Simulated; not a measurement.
# NaH2− (singlet): B3LYP, BHLYP over a scan of the distance Na1–H2, aug-cc-pVTZ

Aim: run NaH2− (singlet) with these functionals over a scan of the distance Na1–H2, and hold them against the top wave-function level at the same points.

The runs use an electronic-structure code, Gaussian basis; aug-cc-pVTZ, all electrons in the functionals.

The runs, in order: B3LYP, BHLYP, at 1.636 Å; 1.900 Å; 2.066 Å; 2.269 Å; 2.503 Å; 2.894 Å; 3.271 Å; 3.849 Å; 4.589 Å; 5.476 Å; 7.162 Å.

27 further runs of the same task are left out: 11 for a known fault of the program, 1 for a mislabelled method, 7 that didn't finish, 8 set aside as unsound or not needed.

## 1. What is computed

The geometry derives from a PBE0/def2-TZVPD stationary point (not a proven minimum). One bond is set to the value named and the two fragments are kept rigid.

3 atoms, charge -1, spin multiplicity 1.

Atoms are counted from 1 here; the program's logs count them from 0.

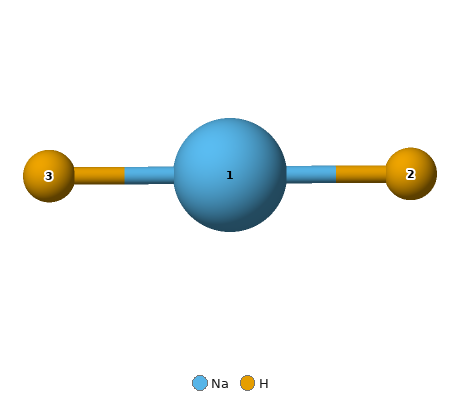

The structure; sodium blue, hydrogen amber; atoms are numbered from 1 in the order of the file.

No dispersion term is added. B3LYP takes the VWN-RPA correlation.

The geometry shown and the zero of energy belong to the point 2.066 Å. The yardstick, FCI, and other wave-function levels (R restricted, U unrestricted, valence and pair active spaces) come from earlier runs.

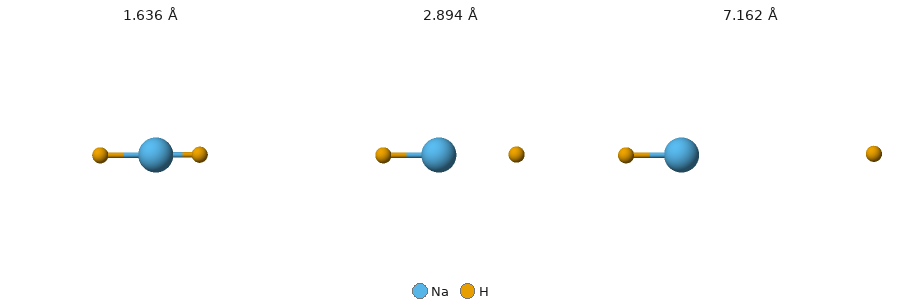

Three points of the scan; sticks are drawn by distance.

## 2. B3LYP, 1.636 Å

The input, in.yaml:

```yaml
crystal:
  periodic: [false, false, false]
  atoms:
    - {symbol: Na, position_ang: [0.000000, 0.000000, -0.143253]}
    - {symbol: H, position_ang: [0.000000, 0.000000, -1.779253]}
    - {symbol: H, position_ang: [0.000000, 0.000000, 1.922507]}
basis:
  gaussian: {orbitals: aug-cc-pVTZ}
total_charge: -1
hamiltonian: {xc: {name: B3LYP}}
```

Command:

```bash
$ dft run in.yaml --threads 1 --pin off --events-out ev --progress --plain --max-ram 2393MiB
```

Log:

```text
Functional definition: B3LYP
  name "B3LYP"
  cite "Stephens, Devlin, Chabalowski & Frisch, J. Phys. Chem. 98, 11623 (1994) doi:10.1021/j100096a001"
  cite "Becke, Phys. Rev. A 38, 3098 (1988) doi:10.1103/PhysRevA.38.3098"
  cite "Lee, Yang & Parr, Phys. Rev. B 37, 785 (1988) doi:10.1103/PhysRevB.37.785"
  cite "Vosko, Wilk & Nusair, Can. J. Phys. 58, 1200 (1980) doi:10.1139/p80-159"
  parameter a0 = 0.2
  parameter ax = 0.72
  parameter ac = 0.81
  exchange = (1 - a0 - ax)*slater_x + ax*b88_x + a0*exact_x
  correlation = (1 - ac)*vwn_rpa_c + ac*lyp_c
443 factors; their error is unknown
mean field evaluation 1: about -4447.4986 eV, gradient 1.0e1 eV
mean field evaluation 2: about -4447.7423 eV, gradient 6.9e0 eV
mean field evaluation 4: about -4448.0825 eV, gradient 1.0e-1 eV
mean field evaluation 8: about -4448.1105 eV, gradient 1.0e-2 eV
mean field -4448.11045128 eV, -163.4650440468 hartree, gradient 2.3e-5 eV, S^2 0.000000; 0 other end points of the search recorded, 0 dependent functions left out
reference -4448.11067119 eV, -163.4650521285 hartree; 7, 7 occupied and 89, 89 virtual orbitals, 443 factors
Total energy: -4448.11067119 eV, -163.4650521285 hartree
```

Run time: 2.4 s. Hardware: 1 thread of Intel Xeon Platinum 8259CL at 2.50GHz, shared host.

## 3. B3LYP, 1.900 Å

The input, in.yaml:

```yaml
crystal:
  periodic: [false, false, false]
  atoms:
    - {symbol: Na, position_ang: [0.000000, 0.000000, -0.055253]}
    - {symbol: H, position_ang: [0.000000, 0.000000, -1.955253]}
    - {symbol: H, position_ang: [0.000000, 0.000000, 2.010507]}
basis:
  gaussian: {orbitals: aug-cc-pVTZ}
total_charge: -1
hamiltonian: {xc: {name: B3LYP}}
```

Same command.

Log:

```text
Functional definition: B3LYP
  name "B3LYP"
  cite "Stephens, Devlin, Chabalowski & Frisch, J. Phys. Chem. 98, 11623 (1994) doi:10.1021/j100096a001"
  cite "Becke, Phys. Rev. A 38, 3098 (1988) doi:10.1103/PhysRevA.38.3098"
  cite "Lee, Yang & Parr, Phys. Rev. B 37, 785 (1988) doi:10.1103/PhysRevB.37.785"
  cite "Vosko, Wilk & Nusair, Can. J. Phys. 58, 1200 (1980) doi:10.1139/p80-159"
  parameter a0 = 0.2
  parameter ax = 0.72
  parameter ac = 0.81
  exchange = (1 - a0 - ax)*slater_x + ax*b88_x + a0*exact_x
  correlation = (1 - ac)*vwn_rpa_c + ac*lyp_c
443 factors; their error is unknown
mean field evaluation 1: about -4447.9082 eV, gradient 9.6e0 eV
mean field evaluation 2: about -4448.1507 eV, gradient 6.6e0 eV
mean field evaluation 4: about -4448.4576 eV, gradient 8.0e-2 eV
mean field evaluation 8: about -4448.4846 eV, gradient 1.1e-3 eV
mean field -4448.48462265 eV, -163.4787945913 hartree, gradient 2.7e-5 eV, S^2 0.000000; 0 other end points of the search recorded, 0 dependent functions left out
reference -4448.48484053 eV, -163.4788025981 hartree; 7, 7 occupied and 89, 89 virtual orbitals, 443 factors
Total energy: -4448.48484053 eV, -163.4788025981 hartree
```

Wall time 1.5 s (1 thread of Intel Xeon Platinum 8259CL at 2.50GHz, shared host).

## 4. B3LYP, 2.066 Å

The input, in.yaml:

```yaml
crystal:
  periodic: [false, false, false]
  atoms:
    - {symbol: Na, position_ang: [0.000000, 0.000000, 0.000000]}
    - {symbol: H, position_ang: [0.000000, 0.000000, -2.065760]}
    - {symbol: H, position_ang: [0.000000, 0.000000, 2.065760]}
basis:
  gaussian: {orbitals: aug-cc-pVTZ}
total_charge: -1
hamiltonian: {xc: {name: B3LYP}}
```

The command is unchanged.

Log:

```text
Functional definition: B3LYP
  name "B3LYP"
  cite "Stephens, Devlin, Chabalowski & Frisch, J. Phys. Chem. 98, 11623 (1994) doi:10.1021/j100096a001"
  cite "Becke, Phys. Rev. A 38, 3098 (1988) doi:10.1103/PhysRevA.38.3098"
  cite "Lee, Yang & Parr, Phys. Rev. B 37, 785 (1988) doi:10.1103/PhysRevB.37.785"
  cite "Vosko, Wilk & Nusair, Can. J. Phys. 58, 1200 (1980) doi:10.1139/p80-159"
  parameter a0 = 0.2
  parameter ax = 0.72
  parameter ac = 0.81
  exchange = (1 - a0 - ax)*slater_x + ax*b88_x + a0*exact_x
  correlation = (1 - ac)*vwn_rpa_c + ac*lyp_c
443 factors; their error is unknown
mean field evaluation 1: about -4447.9610 eV, gradient 9.4e0 eV
mean field evaluation 2: about -4448.1959 eV, gradient 6.5e0 eV
mean field evaluation 4: about -4448.4994 eV, gradient 6.5e-2 eV
mean field evaluation 8: about -4448.5265 eV, gradient 1.2e-4 eV
mean field -4448.52645426 eV, -163.4803318747 hartree, gradient 1.6e-5 eV, S^2 0.000000; 0 other end points of the search recorded, 0 dependent functions left out
reference -4448.52667075 eV, -163.4803398304 hartree; 7, 7 occupied and 89, 89 virtual orbitals, 443 factors
Total energy: -4448.52667075 eV, -163.4803398304 hartree
```

Wall time 1.6 s (1 thread of Intel Xeon Platinum 8259CL at 2.50GHz, shared host).

## 5. B3LYP, 2.269 Å

The input, in.yaml:

```yaml
crystal:
  periodic: [false, false, false]
  atoms:
    - {symbol: Na, position_ang: [0.000000, 0.000000, 0.067747]}
    - {symbol: H, position_ang: [0.000000, 0.000000, -2.201253]}
    - {symbol: H, position_ang: [0.000000, 0.000000, 2.133507]}
basis:
  gaussian: {orbitals: aug-cc-pVTZ}
total_charge: -1
hamiltonian: {xc: {name: B3LYP}}
```

Launched as before.

Log:

```text
Functional definition: B3LYP
  name "B3LYP"
  cite "Stephens, Devlin, Chabalowski & Frisch, J. Phys. Chem. 98, 11623 (1994) doi:10.1021/j100096a001"
  cite "Becke, Phys. Rev. A 38, 3098 (1988) doi:10.1103/PhysRevA.38.3098"
  cite "Lee, Yang & Parr, Phys. Rev. B 37, 785 (1988) doi:10.1103/PhysRevB.37.785"
  cite "Vosko, Wilk & Nusair, Can. J. Phys. 58, 1200 (1980) doi:10.1139/p80-159"
  parameter a0 = 0.2
  parameter ax = 0.72
  parameter ac = 0.81
  exchange = (1 - a0 - ax)*slater_x + ax*b88_x + a0*exact_x
  correlation = (1 - ac)*vwn_rpa_c + ac*lyp_c
443 factors; their error is unknown
mean field evaluation 1: about -4447.9117 eV, gradient 9.3e0 eV
mean field evaluation 2: about -4448.1318 eV, gradient 6.6e0 eV
mean field evaluation 4: about -4448.4510 eV, gradient 9.4e-2 eV
mean field evaluation 8: about -4448.4781 eV, gradient 5.6e-4 eV
mean field -4448.47808880 eV, -163.4785544767 hartree, gradient 6.7e-5 eV, S^2 0.000000; 0 other end points of the search recorded, 0 dependent functions left out
reference -4448.47830655 eV, -163.4785624787 hartree; 7, 7 occupied and 89, 89 virtual orbitals, 443 factors
Total energy: -4448.47830655 eV, -163.4785624787 hartree
```

It took 1.7 s on 1 thread of Intel Xeon Platinum 8259CL at 2.50GHz, shared host.

From 2.066 Å: +0.048 eV.

## 6. B3LYP, 2.503 Å

The input, in.yaml:

```yaml
crystal:
  periodic: [false, false, false]
  atoms:
    - {symbol: Na, position_ang: [0.000000, 0.000000, 0.145747]}
    - {symbol: H, position_ang: [0.000000, 0.000000, -2.357253]}
    - {symbol: H, position_ang: [0.000000, 0.000000, 2.211507]}
basis:
  gaussian: {orbitals: aug-cc-pVTZ}
total_charge: -1
hamiltonian: {xc: {name: B3LYP}}
```

The command is unchanged.

Log:

```text
Functional definition: B3LYP
  name "B3LYP"
  cite "Stephens, Devlin, Chabalowski & Frisch, J. Phys. Chem. 98, 11623 (1994) doi:10.1021/j100096a001"
  cite "Becke, Phys. Rev. A 38, 3098 (1988) doi:10.1103/PhysRevA.38.3098"
  cite "Lee, Yang & Parr, Phys. Rev. B 37, 785 (1988) doi:10.1103/PhysRevB.37.785"
  cite "Vosko, Wilk & Nusair, Can. J. Phys. 58, 1200 (1980) doi:10.1139/p80-159"
  parameter a0 = 0.2
  parameter ax = 0.72
  parameter ac = 0.81
  exchange = (1 - a0 - ax)*slater_x + ax*b88_x + a0*exact_x
  correlation = (1 - ac)*vwn_rpa_c + ac*lyp_c
443 factors; their error is unknown
mean field evaluation 1: about -4447.7685 eV, gradient 9.4e0 eV
mean field evaluation 2: about -4447.9587 eV, gradient 7.0e0 eV
mean field evaluation 4: about -4448.3286 eV, gradient 1.7e-1 eV
mean field evaluation 8: about -4448.3558 eV, gradient 8.6e-3 eV
mean field -4448.35575312 eV, -163.4740587234 hartree, gradient 1.2e-5 eV, S^2 0.000000; 0 other end points of the search recorded, 0 dependent functions left out
reference -4448.35597373 eV, -163.4740668307 hartree; 7, 7 occupied and 89, 89 virtual orbitals, 443 factors
Total energy: -4448.35597373 eV, -163.4740668307 hartree
```

It took 1.6 s on 1 thread of Intel Xeon Platinum 8259CL at 2.50GHz, shared host.

From 2.066 Å: +0.171 eV.

## 7. B3LYP, 2.894 Å

The input, in.yaml:

```yaml
crystal:
  periodic: [false, false, false]
  atoms:
    - {symbol: Na, position_ang: [0.000000, 0.000000, 0.276080]}
    - {symbol: H, position_ang: [0.000000, 0.000000, -2.617920]}
    - {symbol: H, position_ang: [0.000000, 0.000000, 2.341840]}
basis:
  gaussian: {orbitals: aug-cc-pVTZ}
total_charge: -1
hamiltonian: {xc: {name: B3LYP}}
```

Launched as before.

Log:

```text
Functional definition: B3LYP
  name "B3LYP"
  cite "Stephens, Devlin, Chabalowski & Frisch, J. Phys. Chem. 98, 11623 (1994) doi:10.1021/j100096a001"
  cite "Becke, Phys. Rev. A 38, 3098 (1988) doi:10.1103/PhysRevA.38.3098"
  cite "Lee, Yang & Parr, Phys. Rev. B 37, 785 (1988) doi:10.1103/PhysRevB.37.785"
  cite "Vosko, Wilk & Nusair, Can. J. Phys. 58, 1200 (1980) doi:10.1139/p80-159"
  parameter a0 = 0.2
  parameter ax = 0.72
  parameter ac = 0.81
  exchange = (1 - a0 - ax)*slater_x + ax*b88_x + a0*exact_x
  correlation = (1 - ac)*vwn_rpa_c + ac*lyp_c
443 factors; their error is unknown
mean field evaluation 1: about -4447.4385 eV, gradient 9.7e0 eV
mean field evaluation 2: about -4447.5041 eV, gradient 8.3e0 eV
mean field evaluation 4: about -4448.0752 eV, gradient 2.6e-1 eV
mean field evaluation 8: about -4448.1026 eV, gradient 1.8e-3 eV
mean field -4448.10260351 eV, -163.4647556467 hartree, gradient 7.5e-5 eV, S^2 0.000000; 0 other end points of the search recorded, 0 dependent functions left out
reference -4448.10282694 eV, -163.4647638575 hartree; 7, 7 occupied and 89, 89 virtual orbitals, 443 factors
Total energy: -4448.10282694 eV, -163.4647638575 hartree
```

It took 2.2 s on 1 thread of Intel Xeon Platinum 8259CL at 2.50GHz, shared host.

From 2.066 Å: +0.424 eV.

## 8. B3LYP, 3.271 Å

The input, in.yaml:

```yaml
crystal:
  periodic: [false, false, false]
  atoms:
    - {symbol: Na, position_ang: [0.000000, 0.000000, 0.401747]}
    - {symbol: H, position_ang: [0.000000, 0.000000, -2.869253]}
    - {symbol: H, position_ang: [0.000000, 0.000000, 2.467507]}
basis:
  gaussian: {orbitals: aug-cc-pVTZ}
total_charge: -1
hamiltonian: {xc: {name: B3LYP}}
```

The command is unchanged.

Log:

```text
Functional definition: B3LYP
  name "B3LYP"
  cite "Stephens, Devlin, Chabalowski & Frisch, J. Phys. Chem. 98, 11623 (1994) doi:10.1021/j100096a001"
  cite "Becke, Phys. Rev. A 38, 3098 (1988) doi:10.1103/PhysRevA.38.3098"
  cite "Lee, Yang & Parr, Phys. Rev. B 37, 785 (1988) doi:10.1103/PhysRevB.37.785"
  cite "Vosko, Wilk & Nusair, Can. J. Phys. 58, 1200 (1980) doi:10.1139/p80-159"
  parameter a0 = 0.2
  parameter ax = 0.72
  parameter ac = 0.81
  exchange = (1 - a0 - ax)*slater_x + ax*b88_x + a0*exact_x
  correlation = (1 - ac)*vwn_rpa_c + ac*lyp_c
443 factors; their error is unknown
mean field evaluation 1: about -4447.0950 eV, gradient 1.0e1 eV
mean field evaluation 2: about -4446.8225 eV, gradient 1.0e1 eV
mean field evaluation 4: about -4447.8389 eV, gradient 4.1e-1 eV
mean field evaluation 8: about -4447.8670 eV, gradient 2.5e-3 eV
mean field evaluation 16: about -4447.8670 eV, gradient 6.7e-6 eV
mean field -4447.86702285 eV, -163.4560982171 hartree, gradient 7.5e-5 eV, S^2 0.000000; 0 other end points of the search recorded, 0 dependent functions left out
reference -4447.86724812 eV, -163.4561064957 hartree; 7, 7 occupied and 89, 89 virtual orbitals, 443 factors
Total energy: -4447.86724812 eV, -163.4561064957 hartree
```

Run time: 2.4 s. Hardware: 1 thread of Intel Xeon Platinum 8259CL at 2.50GHz, shared host.

From 2.066 Å: +0.659 eV.

## 9. B3LYP, 3.849 Å

The input, in.yaml:

```yaml
crystal:
  periodic: [false, false, false]
  atoms:
    - {symbol: Na, position_ang: [0.000000, 0.000000, 0.594413]}
    - {symbol: H, position_ang: [0.000000, 0.000000, -3.254587]}
    - {symbol: H, position_ang: [0.000000, 0.000000, 2.660173]}
basis:
  gaussian: {orbitals: aug-cc-pVTZ}
total_charge: -1
magnetization: {spin_polarized: true, initial_magnetization: 0}
hamiltonian: {xc: {name: B3LYP}}
```

Launched as before.

Log:

```text
Functional definition: B3LYP
  name "B3LYP"
  cite "Stephens, Devlin, Chabalowski & Frisch, J. Phys. Chem. 98, 11623 (1994) doi:10.1021/j100096a001"
  cite "Becke, Phys. Rev. A 38, 3098 (1988) doi:10.1103/PhysRevA.38.3098"
  cite "Lee, Yang & Parr, Phys. Rev. B 37, 785 (1988) doi:10.1103/PhysRevB.37.785"
  cite "Vosko, Wilk & Nusair, Can. J. Phys. 58, 1200 (1980) doi:10.1139/p80-159"
  parameter a0 = 0.2
  parameter ax = 0.72
  parameter ac = 0.81
  exchange = (1 - a0 - ax)*slater_x + ax*b88_x + a0*exact_x
  correlation = (1 - ac)*vwn_rpa_c + ac*lyp_c
443 factors; their error is unknown
mean field evaluation 1: about -4446.6221 eV, gradient 7.6e0 eV
mean field evaluation 2: about -4444.6273 eV, gradient 1.1e1 eV
mean field evaluation 4: about -4447.5370 eV, gradient 6.5e-1 eV
mean field evaluation 8: about -4447.5696 eV, gradient 2.1e-3 eV
mean field evaluation 16: about -4447.5696 eV, gradient 2.7e-5 eV
mean field -4447.56958597 eV, -163.4451676133 hartree, gradient 2.7e-5 eV, S^2 0.000000; 1 other end points of the search recorded, 0 dependent functions left out
reference -4447.56981959 eV, -163.4451761989 hartree; 7, 7 occupied and 89, 89 virtual orbitals, 443 factors
Total energy: -4447.56981959 eV, -163.4451761989 hartree
```

It took 4.4 s on 1 thread of Intel Xeon Platinum 8259CL at 2.50GHz, shared host.

From the report: ⟨S²⟩ of the determinant 0.000 (pure singlet: 0.00).

From 2.066 Å: +0.957 eV.

## 10. B3LYP, 4.589 Å

The input, in.yaml:

```yaml
crystal:
  periodic: [false, false, false]
  atoms:
    - {symbol: Na, position_ang: [0.000000, 0.000000, 0.841080]}
    - {symbol: H, position_ang: [0.000000, 0.000000, -3.747920]}
    - {symbol: H, position_ang: [0.000000, 0.000000, 2.906840]}
basis:
  gaussian: {orbitals: aug-cc-pVTZ}
total_charge: -1
magnetization: {spin_polarized: true, initial_magnetization: 0}
hamiltonian: {xc: {name: B3LYP}}
```

The command is unchanged.

Log:

```text
Functional definition: B3LYP
  name "B3LYP"
  cite "Stephens, Devlin, Chabalowski & Frisch, J. Phys. Chem. 98, 11623 (1994) doi:10.1021/j100096a001"
  cite "Becke, Phys. Rev. A 38, 3098 (1988) doi:10.1103/PhysRevA.38.3098"
  cite "Lee, Yang & Parr, Phys. Rev. B 37, 785 (1988) doi:10.1103/PhysRevB.37.785"
  cite "Vosko, Wilk & Nusair, Can. J. Phys. 58, 1200 (1980) doi:10.1139/p80-159"
  parameter a0 = 0.2
  parameter ax = 0.72
  parameter ac = 0.81
  exchange = (1 - a0 - ax)*slater_x + ax*b88_x + a0*exact_x
  correlation = (1 - ac)*vwn_rpa_c + ac*lyp_c
443 factors; their error is unknown
mean field evaluation 1: about -4446.1875 eV, gradient 8.0e0 eV
mean field evaluation 2: about -4437.8617 eV, gradient 1.3e1 eV
mean field evaluation 4: about -4447.2378 eV, gradient 1.3e0 eV
mean field evaluation 8: about -4447.2984 eV, gradient 2.3e-2 eV
mean field evaluation 16: about -4447.2984 eV, gradient 3.1e-5 eV
mean field evaluation 32: about -4447.2980 eV, gradient 3.7e-2 eV
mean field -4447.29844018 eV, -163.4352031895 hartree, gradient 2.4e-6 eV, S^2 0.000000; 2 other end points of the search recorded, 0 dependent functions left out
reference -4447.29868414 eV, -163.4352121548 hartree; 7, 7 occupied and 89, 89 virtual orbitals, 443 factors
Total energy: -4447.29868414 eV, -163.4352121548 hartree
```

It took 7.5 s on 1 thread of Intel Xeon Platinum 8259CL at 2.50GHz, shared host.

From the report: ⟨S²⟩ of the determinant 0.000 (pure singlet: 0.00).

From 2.066 Å: +1.228 eV.

## 11. B3LYP, 5.476 Å

The input, in.yaml:

```yaml
crystal:
  periodic: [false, false, false]
  atoms:
    - {symbol: Na, position_ang: [0.000000, 0.000000, -1.136747]}
    - {symbol: H, position_ang: [0.000000, 0.000000, 4.339253]}
    - {symbol: H, position_ang: [0.000000, 0.000000, -3.202507]}
basis:
  gaussian: {orbitals: aug-cc-pVTZ}
total_charge: -1
magnetization: {spin_polarized: true, initial_magnetization: 0}
hamiltonian: {xc: {name: B3LYP}}
```

The command is unchanged.

Log:

```text
Functional definition: B3LYP
  name "B3LYP"
  cite "Stephens, Devlin, Chabalowski & Frisch, J. Phys. Chem. 98, 11623 (1994) doi:10.1021/j100096a001"
  cite "Becke, Phys. Rev. A 38, 3098 (1988) doi:10.1103/PhysRevA.38.3098"
  cite "Lee, Yang & Parr, Phys. Rev. B 37, 785 (1988) doi:10.1103/PhysRevB.37.785"
  cite "Vosko, Wilk & Nusair, Can. J. Phys. 58, 1200 (1980) doi:10.1139/p80-159"
  parameter a0 = 0.2
  parameter ax = 0.72
  parameter ac = 0.81
  exchange = (1 - a0 - ax)*slater_x + ax*b88_x + a0*exact_x
  correlation = (1 - ac)*vwn_rpa_c + ac*lyp_c
443 factors; their error is unknown
mean field evaluation 1: about -4445.8829 eV, gradient 8.1e0 eV
mean field evaluation 2: about -4432.5878 eV, gradient 9.7e0 eV
mean field evaluation 4: about -4446.4037 eV, gradient 5.1e0 eV
mean field evaluation 8: about -4447.0621 eV, gradient 1.0e-1 eV
mean field evaluation 16: about -4447.0892 eV, gradient 1.0e-3 eV
mean field evaluation 32: about -4444.6501 eV, gradient 5.8e0 eV
mean field evaluation 64: about -4447.0982 eV, gradient 3.0e-5 eV
mean field -4447.09821642 eV, -163.4278451019 hartree, gradient 3.0e-5 eV, S^2 0.144091; 6 other end points of the search recorded, 0 dependent functions left out
reference -4447.09847222 eV, -163.4278545023 hartree; 7, 7 occupied and 89, 89 virtual orbitals, 443 factors
Total energy: -4447.09847222 eV, -163.4278545023 hartree
```

It took 10 s on 1 thread of Intel Xeon Platinum 8259CL at 2.50GHz, shared host.

From the report: ⟨S²⟩ of the determinant 0.144 (pure singlet: 0.00).

From 2.066 Å: +1.428 eV.

## 12. B3LYP, 7.162 Å

The input, in.yaml:

```yaml
crystal:
  periodic: [false, false, false]
  atoms:
    - {symbol: Na, position_ang: [0.000000, 0.000000, 1.698747]}
    - {symbol: H, position_ang: [0.000000, 0.000000, -5.463253]}
    - {symbol: H, position_ang: [0.000000, 0.000000, 3.764507]}
basis:
  gaussian: {orbitals: aug-cc-pVTZ}
total_charge: -1
magnetization: {spin_polarized: true, initial_magnetization: 0}
hamiltonian: {xc: {name: B3LYP}}
```

Same command.

Log:

```text
Functional definition: B3LYP
  name "B3LYP"
  cite "Stephens, Devlin, Chabalowski & Frisch, J. Phys. Chem. 98, 11623 (1994) doi:10.1021/j100096a001"
  cite "Becke, Phys. Rev. A 38, 3098 (1988) doi:10.1103/PhysRevA.38.3098"
  cite "Lee, Yang & Parr, Phys. Rev. B 37, 785 (1988) doi:10.1103/PhysRevB.37.785"
  cite "Vosko, Wilk & Nusair, Can. J. Phys. 58, 1200 (1980) doi:10.1139/p80-159"
  parameter a0 = 0.2
  parameter ax = 0.72
  parameter ac = 0.81
  exchange = (1 - a0 - ax)*slater_x + ax*b88_x + a0*exact_x
  correlation = (1 - ac)*vwn_rpa_c + ac*lyp_c
443 factors; their error is unknown
mean field evaluation 1: about -4445.6159 eV, gradient 8.2e0 eV
mean field evaluation 2: about -4430.3911 eV, gradient 8.8e0 eV
mean field evaluation 4: about -4445.8666 eV, gradient 6.6e0 eV
mean field evaluation 8: about -4433.6525 eV, gradient 1.4e1 eV
mean field evaluation 16: about -4446.8911 eV, gradient 1.2e-3 eV
mean field evaluation 32: about -4444.9559 eV, gradient 4.7e0 eV
mean field -4446.96106196 eV, -163.4228047685 hartree, gradient 5.0e-5 eV, S^2 0.329314; 4 other end points of the search recorded, 0 dependent functions left out
reference -4446.96133180 eV, -163.4228146850 hartree; 7, 7 occupied and 89, 89 virtual orbitals, 443 factors
Total energy: -4446.96133180 eV, -163.4228146850 hartree
```

Wall time 12 s (1 thread of Intel Xeon Platinum 8259CL at 2.50GHz, shared host).

From the report: ⟨S²⟩ of the determinant 0.329 (pure singlet: 0.00).

From 2.066 Å: +1.565 eV.

## 13. BHLYP, 1.636 Å

The input, in.yaml:

```yaml
crystal:
  periodic: [false, false, false]
  atoms:
    - {symbol: Na, position_ang: [0.000000, 0.000000, -0.143253]}
    - {symbol: H, position_ang: [0.000000, 0.000000, -1.779253]}
    - {symbol: H, position_ang: [0.000000, 0.000000, 1.922507]}
basis:
  gaussian: {orbitals: aug-cc-pVTZ}
total_charge: -1
hamiltonian: {xc: {name: BHLYP}}
```

Launched as before.

Log:

```text
Functional definition: BHLYP
  name "BHLYP"
  cite "Becke, J. Chem. Phys. 98, 1372 (1993) doi:10.1063/1.464304"
  cite "Becke, Phys. Rev. A 38, 3098 (1988) doi:10.1103/PhysRevA.38.3098"
  cite "Lee, Yang & Parr, Phys. Rev. B 37, 785 (1988) doi:10.1103/PhysRevB.37.785"
  parameter a = 0.5
  exchange = (1 - a)*b88_x + a*exact_x
  correlation = lyp_c
475 factors; their error is unknown
mean field evaluation 1: about -4446.7021 eV, gradient 6.4e0 eV
mean field evaluation 2: about -4446.9198 eV, gradient 1.7e0 eV
mean field evaluation 4: about -4446.9368 eV, gradient 1.7e-1 eV
mean field evaluation 8: about -4447.0217 eV, gradient 1.5e-2 eV
mean field -4447.02171838 eV, -163.4250338510 hartree, gradient 4.7e-5 eV, S^2 0.000000; 0 other end points of the search recorded, 0 dependent functions left out
reference -4447.02185797 eV, -163.4250389807 hartree; 7, 7 occupied and 89, 89 virtual orbitals, 475 factors
Total energy: -4447.02185797 eV, -163.4250389807 hartree
```

Run time: 1.6 s. Hardware: 1 thread of Intel Xeon Platinum 8259CL at 2.50GHz, shared host.

(Continued in part 2 of 2.)
